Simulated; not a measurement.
# The hydrogen interstitial H_i (bond centre, by Cl) in NaCl (Fm-3m) at charge −1, part 2 of 2

Wanted: the geometry of H_i (bond centre, by Cl) at charge −1 in NaCl (Fm-3m), and the states that it brings. We take a cell of 54 host atoms with 1 H put in.

Plane-wave PAW DFT, PBEsol; relaxation and single points of a defect supercell at fixed charge in a uniform background.

So far: The structure; Geometry, PBEsol.

### Step 3. Single point

Level of this step: plane-wave PAW DFT, PBEsol; single point of a charged defect supercell on the structure relaxed with PBEsol; PAW set soft_1.

Defect states can disperse in a cell of this size, so the energy is taken again at a 2×2×2 shifted mesh, on the relaxed structure. This run also reports how far each state near the gap is spread.

The sampling is now a 2×2×2 shifted mesh.

qm1.point/input.yaml reads:

```yaml
crystal:
  checkpoint: "../qm1.relax.run"
  host: checkpoint
total_charge: -1
basis:
  ecutwfc: 420
  xc_grid: 2
hamiltonian:
  xc: pbesol
  pseudopotentials: { kind: paw, paw: { folder: soft_1 }, xc_functional: pbe }
kpoints:
  mp_grid: { grid: [2, 2, 2], shift: [0.5, 0.5, 0.5] }
scf:
  occupations: { method: fermi_dirac, width: 0.01 }
  max_iter: 80
output:
  forces: true
  eigenvalues: true
  charged_corrections:
    epsilon: 2.56
    static_epsilon: 6.02
    defect_position: [0.416667, 0.583333, 0.583333]
  eigenstates: { localisation: true }
  populations: true
  band_densities: [{ bands: [v1, v1] }, { bands: [c1, c1] }]
  write_density: true
  write_potential: true
  volumetric_format: npy
checkpoint:
  read: "../qm1.relax.run"
  write: "../qm1.point.run"
  compress: false
  write_wavefunctions: false
  write_every: 100000
```

Started as:

```
$ dft run input.yaml --threads 4 --pin off --max-ram 7536MiB --backend cpu --events-out ev --progress --plain --runs-dir out
```

Numbers of over 12 decimals in the logs are rounded to 6 here.

The program printed:

```text
[...]
crystal.checkpoint: the structure is that of <dir>, a `relax` run, at its step 16: its result, under pbesol at a charge of -1 e; 55 atoms read, 0 with a starting moment; crystal.structure_sha256 for this input is
[...]
Crystal: 55 atoms, lattice volume = 1186.628 Å³
Basis set: ecut = 420 eV, 23289 PW (Γ), exchange–correlation on 160×160×160 points (8 copies of the dense FFT grid, shifted against one another)
Bands: 272, of which v1, the nominal top of the filled ones, is band 217 counted from 1 (216 counted from 0)
Symmetry: 1 space group operations
[...]
k-points: 4 of 8 (time reversal used)
[...]
Stability of the state it starts from, as read at its close in the unpolarized treatment: not read negative (Ritz values of 1 − χ₀K, real part plus size of imaginary part, from 1.1 to 1.4, by its mixing steps under no symmetry)
[...]
iter 1 solved again at ethr=5.91e-7 eV; its pass at ethr=3.10e-3 eV (dr2=2.56e-3 eV) is discarded
[...]
SCF iter   5: F=-68596.718895 eV  HF=-68596.718895 eV  |F-HF|=3.05e-8  |Δ(HF+E_count)|=   7.37e-7  Δρ=2.51e-6  dr2=7.12e-8  ethr=2.30e-11  ⟨swp⟩=18.2  Hψ=9805  notcnv=0
SCF 1 converged in 5 iterations: F = -68596.718895 eV  dr2 = 7.12e-8
[...]
SCF converged after 5 iterations
Free energy (F): -68596.718895 eV
[...]
Internal energy: -68596.718895 eV  (E = F + TS)
E sigma→0 (E₀):  -68596.718895 eV
Fermi energy:    5.302558 eV
[...]
--- Forces (eV/Å), atoms counted from 1 ---
  atom   1  Na     0.00005761    -0.00101651    -0.00132386
  atom   2  Cl     0.00024380     0.00132953    -0.00324487
  [... 13 atoms left out ...]
  atom  16  Cl     0.00054609    -0.00282966     0.00070541
  [... 11 atoms left out ...]
  atom  28  Cl    -0.01061463    -0.01134621    -0.00052594
  atom  29  Na     0.00851173     0.00852978     0.00922527
  atom  30  Cl    -0.00670195    -0.00775770    -0.00716079
  [... 2 atoms left out ...]
  atom  33  Na     0.00074563    -0.00036878     0.00060166
  atom  34  Cl     0.00063171     0.00170820     0.00004486
  atom  35  Na    -0.00401526     0.00731273    -0.00336720
  [... 11 atoms left out ...]
  atom  47  Na     0.00744192    -0.00415614    -0.00345476
  [... 3 atoms left out ...]
  atom  51  Na     0.00074103     0.00117508    -0.00064167
  [... 3 atoms left out ...]
  atom  55  H      0.01542083     0.01563576     0.01522981
  max |Σ_I F_I| component: 3.37e-5 eV/Å
--- Charged-cell corrections in eV (Makov–Payne, q = -1.000 e, ε = 2.560 of the electrons, 6.020 with the ions) ---
[...]
E_corr1          = +0.767273  (monopole, q²α_M/2εL)
  F Makov-Payne    = n/a  (the rows are of the electrons' constant alone; dft place-levels tells what screens the charge)
[...]
--- Band table (eV) ---
[...]
[... further k-points left out ...]
--- Löwdin populations: 55 sites ---
  site symbol       q [e]
     0     Na      8.3187
     1     Cl      7.6529
  [... 13 atoms left out ...]
    15     Cl      7.6529
  [... 11 atoms left out ...]
    27     Cl      7.6594
    28     Na      8.3257
    29     Cl      7.6593
  [... 2 atoms left out ...]
    32     Na      8.3205
    33     Cl      7.6530
    34     Na      8.3255
  [... 11 atoms left out ...]
    46     Na      8.3255
  [... 3 atoms left out ...]
    50     Na      8.3206
  [... 3 atoms left out ...]
    54      H      1.6030
  spilling = 0.002571 (of n_electrons = 434.000000)
--- Band densities, each state counted as filled ---
  window                                       electrons  max residual (eV)  cut levels
  bands: [v1, v1]                               2.000000             3.4e-9           0
  bands: [c1, c1]                               2.000000             3.5e-4           0
```

The job ended after 45 s (4 threads of Intel Xeon Platinum 8375C at 2.90GHz (Ice Lake), shared host; peak memory 5.4 GiB).

In the SCF lines HF is the Harris–Foulkes energy and dr2 the Hartree energy of the density residual, in eV; the loop may stop once dr2 is under the threshold and the program's other checks hold. Hψ counts applications of the Hamiltonian.

Under PBEsol at a 2×2×2 shifted mesh the largest force component on this structure is 0.02 eV/Å.

States next to the filling edge at the first k-point, on the run's own zero (eigenstates.tsv). The participation number counts the atoms that a state is spread over, of 55; bands count from 0.

```tsv
spin	band	energy (eV)	occupation	participation	largest share on	share
both	211	1.141	2.00	9.8	Cl30	0.23
both	212	1.141	2.00	9.9	Cl30	0.23
both	213	1.172	2.00	6.4	Cl30	0.33
both	214	1.309	2.00	7.5	Cl24	0.26
both	215	1.309	2.00	7.5	Cl28	0.26
both	216	4.082	2.00	2.6	H55	0.61
both	217	6.467	0.00	52.1	Na1	0.03
both	218	7.646	0.00	52.8	Na5	0.03
both	219	8.078	0.00	48.6	Na25	0.04
both	220	8.078	0.00	48.6	Na35	0.03
both	221	8.126	0.00	43.8	Cl50	0.05
```

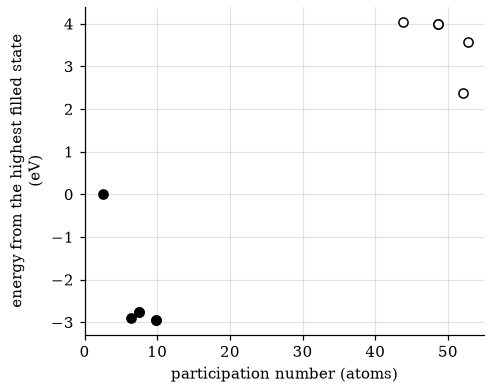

States next to the filling edge at the first k-point: energy against spread. Filled marks are occupied, open marks empty.

Under PBEsol at the first k-point of a 2×2×2 shifted mesh, the highest filled state is spread over 3 of 55 atoms, and the lowest empty one, 2.38 eV above it, is spread over 52 of 55 atoms.

Valence electrons by atom (Löwdin), nearest atoms first, with the excess over far atoms of the same element, which can also hold differences between inequivalent host sites (the log counts sites from 0):

```tsv
atom	distance from the centre (Å)	electrons	excess
Na35	1.24	8.325	0.007
Cl28	1.67	7.659	0.007
H55	1.95	1.603	-
Na47	2.89	8.325	0.007
Na29	2.91	8.326	0.007
Cl16	3.14	7.653	0.001
Cl34	3.14	7.653	0.001
Na33	3.20	8.321	0.002
```

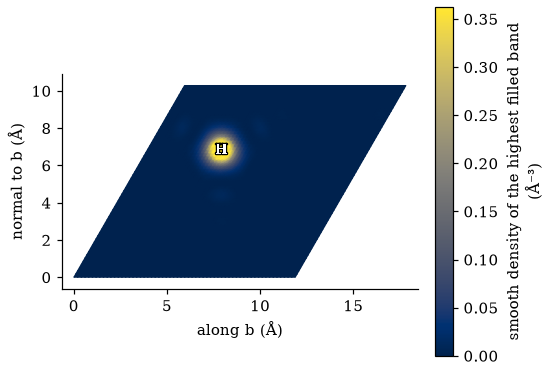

Smooth density of the highest filled band in the bc plane at fractional x = 0.417, through the centre, with atoms of H within 0.45 Å of it.

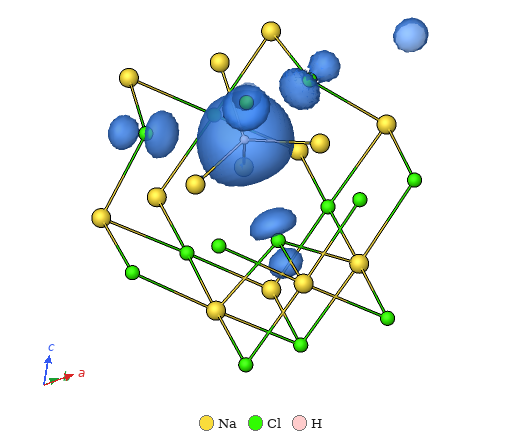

Surface of smooth density of the highest filled band = 0.032 Å⁻³, which holds about 70 % of the integral of its size. Atoms within 5.5 Å of the centre are drawn. Bonds to atoms that aren't drawn are left out.

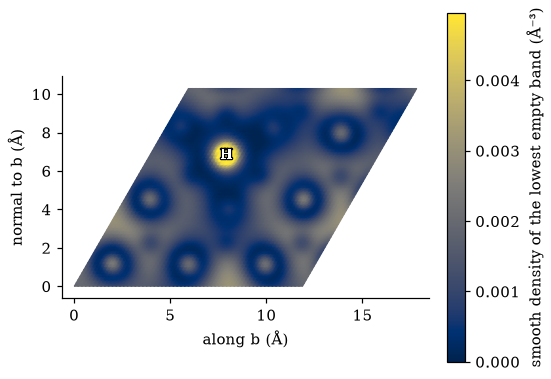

Smooth density of the lowest empty band in the bc plane at fractional x = 0.417, through the centre, with atoms of H within 0.45 Å of it.

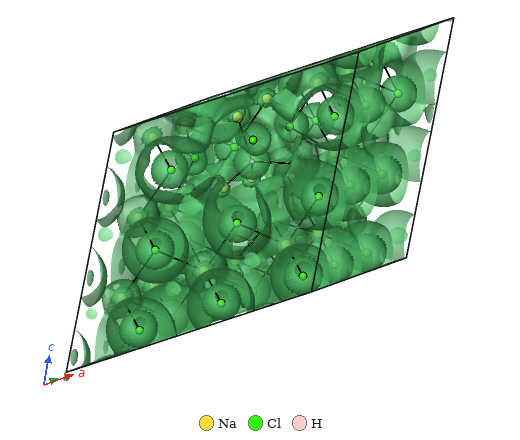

Surface of smooth density of the lowest empty band = 0.0017 Å⁻³, which holds about 70 % of the integral of its size. Bonds to atoms that aren't drawn are left out. H lies hidden behind other atoms in this view.

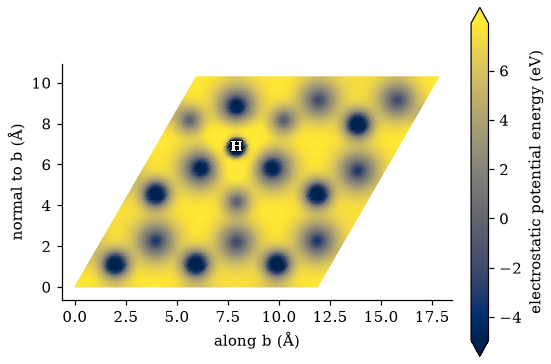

Electrostatic potential energy in the bc plane at fractional x = 0.417, through the centre, with atoms of H within 0.45 Å of it. With pseudopotentials it is smooth inside the atoms' cores, unlike the true potential.

From the caveats of place-levels on the PBEsol run of this state at a 2×2×2 shifted mesh, each cut to its opening words:

- charge −1: its alignment with the host at atomic sites is doubtful: the cell is too small to show whether the defect's potential has decayed: take a larger one

### Step 4. Outcome

```yaml
charge: −1
total_moment: none, the run has no spin polarisation
energy_gained_in_the_first_finished_relaxation_of_this_state_as_set_up: 4.61 eV, from the start as set up
largest_displacement_from_the_places_given_at_the_start: 1.94 Å
neighbours_of_h55: Na 2.13, Na 2.14, Na 2.14, Na 2.14, Cl 2.81, Cl 2.81, Cl 2.81, Cl 2.83 Å
correction_by_place_levels_image_charge_and_alignment_pbesol: 0.30 eV
highest_filled_state_at_the_first_k_point: spread over 3 of 55 atoms
lowest_empty_state_at_the_first_k_point: 2.38 eV above it, spread over 52 of 55 atoms
```

In words: At charge −1 the cell relaxes by 4.61 eV from its start (a figure that depends in part on that start) in its first finished relaxation; after the last one (PBEsol) atoms stand up to 1.94 Å from the places given at the start; at the first k-point the highest filled state is spread over 3 of 55 atoms and the lowest empty one lies 2.38 eV above it. place-levels (PBEsol) holds charge −1 at 0 μB, and puts (0/−1) at 3.40 eV (no change of the lowest state) above the valence top, with a gap of 5.01 eV. The energy fell by 4.608 eV from the randomly displaced start; against the sites as typed, H55 ends farthest off, by 1.94 Å, once the mean shift is taken out. H55 ends 1.95 Å from where it was put, so the defect's name tells the start alone. Against a neutral run at the same places, place-levels reads the difference in charge as narrow (0.82 Å where it is widest against the cell, wide from 1.68 Å); the carrier so read can be that of either run. Keep in mind: PBEsol makes the gap too small and tends to spread out bound carriers.

[Logs are printed without paths, hosts, clocks, repeated set-up lines and the standing remarks that a program may print on its own settings, such as how far it seeks lower states.]

[Hosts, paths, dates, database ids (printed as entryN), source tags and the programs' standing remarks are cut or masked in the printed files.]

[A defect's name tells the site on which it was built; relaxed atoms can leave that site.]

[For some hosts the program warned that the k-mesh of the response run may be too coarse for force constants and the static dielectric constant; such warnings are not shown here.]
